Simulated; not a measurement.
# Counting the atoms in a cell of K₂Te

K₂Te, cubic, space group Fm3̄m (No. 225), a = 8.010 Å. This is the relaxed structure, by LDA.

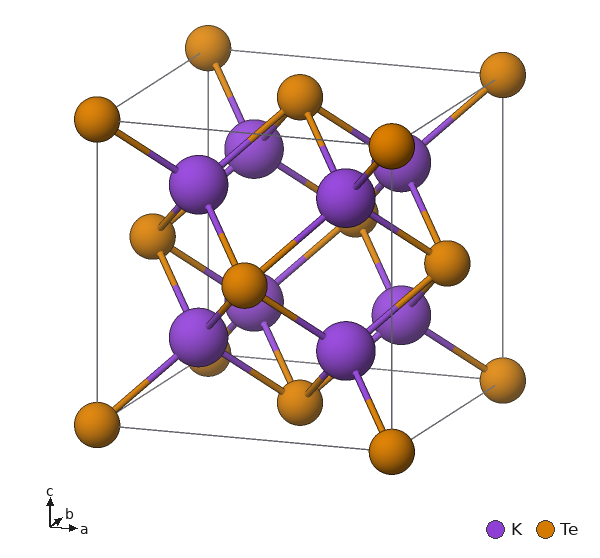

The picture shows more atoms than one cell owns: a corner is shared by eight cells, an edge by four and a face by two. That gives:

```
element        place  drawn  share of each  atoms
      K       inside      8              1      8
     Te  at a corner      8            1/8      1
     Te    on a face      6            1/2      3
```

So the cell holds 8 K and 4 Te, which is four formula units of K₂Te.

Its volume is 513.87 Å³ and the atoms in it weigh 823.19 u, so the density is 823.19 × 1.6605 / 513.87 = 2.66 g/cm³.

Run time: 6.9 s on 4 threads of Arm Neoverse V2, shared host (cell relaxation, LDA, K2Te, 3 atoms, k-mesh 8×8×8, cutoff 420 eV).
